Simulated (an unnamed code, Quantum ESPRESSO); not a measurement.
# Work function of Cu(100), 5 layers, one monolayer of P on bridge sites, part 5 of 7

Wanted: work functions and the surface dipole of Cu(100), 5 layers, one monolayer of P on bridge sites at several levels, with their cost.

Quantum ESPRESSO 7.5; plane-wave DFT, PBE, GBRV ultrasoft pseudopotentials; geometry and cross-check by the unnamed code with PAW datasets.

So far. Step 8 (Ground state: open boundaries by the effective …): The upper level is 4.747 eV against 4.763 eV from the periodic run. Step 9 (Self-consistent run: PW91, GBRV ultrasoft): The upper face goes from 4.747 eV (PBE, GBRV) to 4.784 eV, a change of +0.037 eV.

## Step 10: SCF with pw.x: rev-vdW-DF2, GBRV ultrasoft

Level of this step: plane-wave DFT, rev-vdW-DF2, GBRV ultrasoft pseudopotentials made under PBE (Quantum ESPRESSO 7.5). input_dft overrides the functional of the files.

gbrv-vdw-df2-b86r.in

```
&control
  prefix = 'gbrv-vdw-df2-b86r'
  outdir = './out'
  pseudo_dir = './pseudo'
  calculation = 'scf'
  tprnfor = .true.
/
&system
  ibrav = 0
  nat = 6
  ntyp = 2
  ecutwfc = 40
  ecutrho = 200
  input_dft = 'vdw-df2-b86r'
  occupations = 'smearing'
  smearing = 'mv'
  degauss = 0.02
  assume_isolated = 'esm'
  esm_bc = 'bc1'
/
&electrons
  conv_thr = 1e-07
  mixing_beta = 0.4
  electron_maxstep = 120
  mixing_mode = 'local-TF'
/
ATOMIC_SPECIES
  Cu  63.5460  cu_pbe_v1.2.uspp.F.UPF
  P   30.9738  p_pbe_v1.5.uspp.F.UPF
CELL_PARAMETERS angstrom
  2.55265548010000 0.00000000000000 0.00000000000000
  0.00000000000000 2.55265548010000 0.00000000000000
  0.00000000000000 0.00000000000000 26.22000000000000
ATOMIC_POSITIONS crystal
  Cu  0.000000000000 0.000000000000 -0.177398544152
  Cu  0.500000000000 0.500000000000 -0.108557964452
  Cu  0.000000000000 0.000000000000 -0.039717384752
  Cu  0.500000000000 0.500000000000 0.030043353638
  Cu  0.000000000000 0.000000000000 0.100650373763
  P   0.500000000000 0.000000000000 0.177398544152
K_POINTS automatic
  10 10 1 0 0 0
```

Command:

```console
$ OMP_NUM_THREADS=1 mpirun -n 4 pw.x -nk 4 -in gbrv-vdw-df2-b86r.in > gbrv-vdw-df2-b86r.out
```

The program printed:

```text
[banner, memory and clock lines left out]
Program PWSCF v.7.5 starts
[citation notice left out]

[...]
Message from routine setup:
[...]
bravais-lattice index     =            0
     lattice parameter (alat)  =       4.8238  a.u.
     unit-cell volume          =    1152.9586 (a.u.)^3
     number of atoms/cell      =            6
     number of atomic types    =            2
     number of electrons       =       100.00
     number of Kohn-Sham states=           60
     kinetic-energy cutoff     =      40.0000  Ry
     charge density cutoff     =     200.0000  Ry
     scf convergence threshold =      1.0E-07
     mixing beta               =       0.4000
     number of iterations used =            8  local-TF  mixing
     Exchange-correlation= VDW-DF2-B86R
                           (   1   4  26   0   2   0   0)

     Effective Screening Medium Method
     Boundary Conditions: Vacuum-Slab-Vacuum
     total charge in unit cell        =   0.0000
     grid points for fit at edges     =        4

[...]
PseudoPot. # 1 for Cu read from file:
     ./pseudo/cu_pbe_v1.2.uspp.F.UPF
     Pseudo is Ultrasoft + core correction, Zval = 19.0
     Generated by new atomic code, or converted to UPF format
     Using radial grid of  867 points,  6 beta functions with:
                l(1) =   0
                l(2) =   0
                l(3) =   1
                l(4) =   1
                l(5) =   2
                l(6) =   2
     Q(r) pseudized with  8 coefficients,  rinner =    1.150   1.150   1.150
                                                       1.150   1.150

     PseudoPot. # 2 for P  read from file:
     ./pseudo/p_pbe_v1.5.uspp.F.UPF
     Pseudo is Ultrasoft + core correction, Zval =  5.0
     Generated by new atomic code, or converted to UPF format
     Using radial grid of  903 points,  6 beta functions with:
                l(1) =   0
                l(2) =   0
                l(3) =   1
                l(4) =   1
                l(5) =   2
                l(6) =   2
     Q(r) pseudized with  8 coefficients,  rinner =    1.300   1.300   1.300
                                                       1.300   1.300

     atomic species   valence    mass     pseudopotential
     Cu               19.00    63.54600     Cu( 1.00)
     P                 5.00    30.97380     P ( 1.00)

      4 Sym. Ops. (no inversion) found

[...]
number of k points=    36  Marzari-Vanderbilt smearing, width (Ry)=  0.0200
[...]
Dense  grid:    55099 G-vectors     FFT dimensions: (  24,  24, 225)

     Smooth grid:    39483 G-vectors     FFT dimensions: (  20,  20, 200)

     Initial potential from superposition of free atoms

     starting charge      94.9998, renormalised to     100.0000

     negative rho (up, down):  1.440E-04 0.000E+00

     %%%%%%%%%%%%%%%%%%%%%%%%%%%%%%%%%%%%%%%%%%%%%%%%%%%%%%%%%%%%%%%%%%%%%%%%
     %                                                                      %
     % You are using vdW-DF, which was implemented by the Thonhauser group. %
     % possible and the two reviews that describe the various versions:     %
     %                                                                      %
     %                                                                      %
     % If you are calculating stress with vdW-DF, please also cite:         %
     %                                                                      %
     %                                                                      %
     %%%%%%%%%%%%%%%%%%%%%%%%%%%%%%%%%%%%%%%%%%%%%%%%%%%%%%%%%%%%%%%%%%%%%%%%

     %%%%%%%%%%%%%%%%%%%%%%%%%%%%%%%%%%%%%%%%%%%%%%%%%%%%%%%%%%%%%%%%%%%%%%%%
     %                                                                      %
     %  vdW-DF NEWS:                                                        %
     %                                                                      %
     %  * vdW-DF3 is now available. DOI: 10.1021/acs.jctc.0c00471           %
     %    use with input_dft = 'vdW-DF3-opt1' or 'vdW-DF3-opt2'             %
     %                                                                      %
     %  * Unscreened and range-separated hybrid vdW-DF-cx functionals       %
     %    DOI: 10.1063/1.4986522 and 10.1088/1361-648X/ac2ad2               %
     %    use with input_dft = 'vdW-DF-cx0'    and 'vdW-DF-ahcx'            %
     %  * Unscreened and range-separated hybrid vdW-DF2-b86r functionals    %
     %    DOI: 10.1063/1.4986522 and DOI: 10.1103/PhysRevX.12.041003        %
     %    use with input_dft = 'vdW-DF2-br0' and 'vdW-DF2-ahbr'             %
     %                                                                      %
     %%%%%%%%%%%%%%%%%%%%%%%%%%%%%%%%%%%%%%%%%%%%%%%%%%%%%%%%%%%%%%%%%%%%%%%%

     Starting wfcs are   69 randomized atomic wfcs

     Self-consistent Calculation

     iteration #  1     ecut=    40.00 Ry     beta= 0.40
     Davidson diagonalization with overlap
     c_bands:  4 eigenvalues not converged
     c_bands:  3 eigenvalues not converged
     c_bands:  1 eigenvalues not converged
     c_bands:  3 eigenvalues not converged
     ethr =  1.00E-02,  avg # of iterations = 24.5

     negative rho (up, down):  2.001E-01 0.000E+00

     total energy              =   -1968.21451662 Ry
     estimated scf accuracy    <    1374.09968500 Ry

     iteration #  2     ecut=    40.00 Ry     beta= 0.40
[...]
c_bands:  4 eigenvalues not converged
     c_bands:  1 eigenvalues not converged
     c_bands:  4 eigenvalues not converged
     c_bands:  2 eigenvalues not converged
[...]
negative rho (up, down):  1.809E-01 0.000E+00

[...]
total energy              =   -1962.90357952 Ry
     estimated scf accuracy    <    1328.74985753 Ry

     iteration #  3     ecut=    40.00 Ry     beta= 0.40
[...]
c_bands:  2 eigenvalues not converged
[...]
negative rho (up, down):  1.770E-01 0.000E+00

[...]
total energy              =   -2040.07827598 Ry
     estimated scf accuracy    <     271.32242784 Ry

     iteration #  4     ecut=    40.00 Ry     beta= 0.40
[...]
negative rho (up, down):  2.263E-01 0.000E+00

[...]
total energy              =   -2035.73099954 Ry
     estimated scf accuracy    <     225.08753309 Ry

     iteration #  5     ecut=    40.00 Ry     beta= 0.40
[...]
negative rho (up, down):  3.349E-01 0.000E+00

[...]
total energy              =   -2033.55341527 Ry
     estimated scf accuracy    <     197.60017000 Ry

     iteration #  6     ecut=    40.00 Ry     beta= 0.40
[...]
negative rho (up, down):  2.245E-01 0.000E+00

[...]
total energy              =   -2034.24813829 Ry
     estimated scf accuracy    <      90.34269094 Ry

[...]
iteration # 52     ecut=    40.00 Ry     beta= 0.40
[...]
c_bands:  3 eigenvalues not converged
     c_bands:  2 eigenvalues not converged
     c_bands:  5 eigenvalues not converged
     c_bands:  1 eigenvalues not converged
     c_bands:  3 eigenvalues not converged
[...]
negative rho (up, down):  6.097E-05 0.000E+00

[...]
total energy              =   -2033.48488081 Ry
     estimated scf accuracy    <       0.00000067 Ry

     iteration # 53     ecut=    40.00 Ry     beta= 0.40
[...]
negative rho (up, down):  1.064E-04 0.000E+00

[...]
total energy              =   -2033.48451307 Ry
     estimated scf accuracy    <       0.00000105 Ry

     iteration # 54     ecut=    40.00 Ry     beta= 0.40
[...]
c_bands:  1 eigenvalues not converged
     c_bands:  1 eigenvalues not converged
[...]
negative rho (up, down):  1.135E-04 0.000E+00

[...]
total energy              =   -2033.48454191 Ry
     estimated scf accuracy    <       0.00000063 Ry

     iteration # 55     ecut=    40.00 Ry     beta= 0.40
[...]
negative rho (up, down):  1.255E-04 0.000E+00

[...]
End of self-consistent calculation

          k = 0.0000 0.0000 0.0000 (  4879 PWs)   bands (ev):

  -117.6874-117.3620-117.3291-117.3186-116.9034 -75.1727 -75.0921 -75.0013
   -74.8005 -74.7651 -74.7568 -74.7566 -74.7227 -74.7177 -74.7170 -74.7022
   -74.6987 -74.3177 -74.3171 -74.3056 -18.9104 -13.8658 -12.8191 -11.4406
   -10.2047  -9.6984  -9.2747  -9.1095  -8.9174  -8.6105  -8.2071  -7.9411
    -7.9150  -7.8416  -7.6723  -7.6265  -7.4580  -7.3135  -7.2192  -7.1886
    -7.1187  -7.1015  -6.9704  -6.7754  -6.7180  -6.7054  -6.5791  -6.3686
    -6.3669  -6.3353  -6.2679  -4.2461  -1.6759  -0.6888   0.0255   0.3440
     0.3934   0.5152   1.7764   2.5853

          k = 0.0000 0.1000 0.0000 (  4869 PWs)   bands (ev):

  -117.6869-117.3615-117.3284-117.3183-116.9029 -75.1721 -75.0917 -75.0069
   -74.7991 -74.7685 -74.7595 -74.7561 -74.7300 -74.7170 -74.7151 -74.7072
   -74.6988 -74.3226 -74.3173 -74.3052 -18.7076 -13.6264 -12.5939 -11.2403
   -10.0452  -9.5673  -9.2003  -9.0278  -8.8468  -8.5777  -8.1920  -7.9501
    -7.8911  -7.8384  -7.7182  -7.6691  -7.6583  -7.3079  -7.2924  -7.1584
    -7.1573  -7.0687  -6.9627  -6.9140  -6.8939  -6.6739  -6.6129  -6.5957
    -6.4144  -6.3308  -5.6901  -3.7770  -1.8834  -1.3157  -0.4592   0.2760
     0.4937   0.7364   2.0168   2.7727

[...]
the Fermi energy is    -4.8652 ev

!    total energy              =   -2033.48449810 Ry
     estimated scf accuracy    <          1.0E-08 Ry
     smearing contrib. (-TS)   =      -0.00061831 Ry
     internal energy E=F+TS    =   -2033.48387979 Ry

     The total energy is F=E-TS. E is the sum of the following terms:
     one-electron contribution =   31714.54467742 Ry
     hartree contribution      =  -15874.33148039 Ry
     xc contribution           =    -198.55753191 Ry
     ewald contribution        =  -17675.13954491 Ry

     convergence has been achieved in  55 iterations

     negative rho (up, down):  1.255E-04 0.000E+00

     Forces acting on atoms (cartesian axes, Ry/au):

     atom    1 type  1   force =     0.00000000    0.00000000    0.01002057
     atom    2 type  1   force =     0.00000000    0.00000000   -0.00761632
     atom    3 type  1   force =     0.00000000    0.00000000    0.00412366
     atom    4 type  1   force =     0.00000000    0.00000000   -0.00136233
     atom    5 type  1   force =     0.00000000    0.00000000   -0.00513118
     atom    6 type  2   force =     0.00000000    0.00000000   -0.00229684

     Total force =     0.014453     Total SCF correction =     0.001359

[...]
```

Numbers from this step:

- free energy: -27666.9661 eV
- Fermi energy: -4.865 eV
- vacuum line at the lower end of the cell, over the Fermi level: 4.803 eV
- vacuum line at the upper end of the cell, over the Fermi level: 4.928 eV

The potential energy, planar mean oscillates, so the rows of the table below give means over windows of 1.86 Å about each position, cut where the curve ends. Its maxima inside the range that stand out by 2 % of the span (Å: eV): -3.7: -1.46, -2.0: -1.55, -0.1: -1.26, 1.8: -1.19, 3.6: -0.861. Its minima: -4.7: -20.4, -2.8: -20.4, -1.1: -20.5, 0.8: -20.4, 2.7: -20.6, 4.7: -20.3.

Electrostatic potential energy of an electron; zero at the Fermi level. Table of potential energy, planar mean by z; means over each step:

```csv
z (Å),"potential energy, planar mean (eV)"
-12.12,4.80
-10.26,4.80
-8.40,4.80
-6.54,4.11
-4.68,-9.14
-2.82,-9.75
-0.96,-9.63
0.90,-9.58
2.76,-9.71
4.62,-10.6
6.48,4.03
8.34,4.92
10.20,4.93
12.06,4.93
```

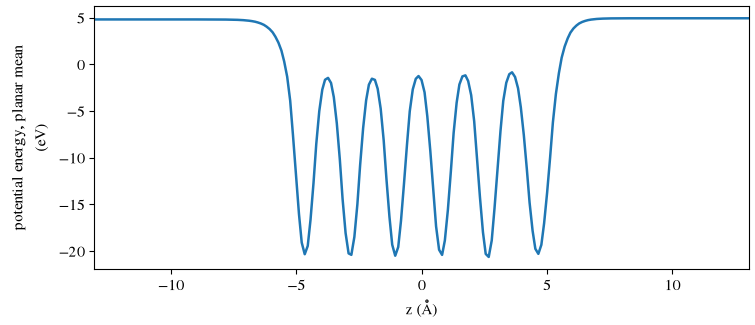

Potential energy, planar mean, plotted against z.

The upper face goes from 4.747 eV (PBE, GBRV) to 4.928 eV, a change of +0.181 eV.

[end of part 5 of 7]

[Logs are printed without paths, hosts, clocks, repeated set-up lines and the standing remarks that a program may print on its own settings, such as how far it seeks lower states.]

[Hosts, paths, dates, database ids (printed as entryN), source tags and the programs' standing remarks are cut or masked in the printed files.]

[Maps of the electrostatic potential energy from the unnamed code leave out the sawtooth potential of an applied field or a dipole correction, so their vacuum need not be flat; planar profiles and work functions include it.]
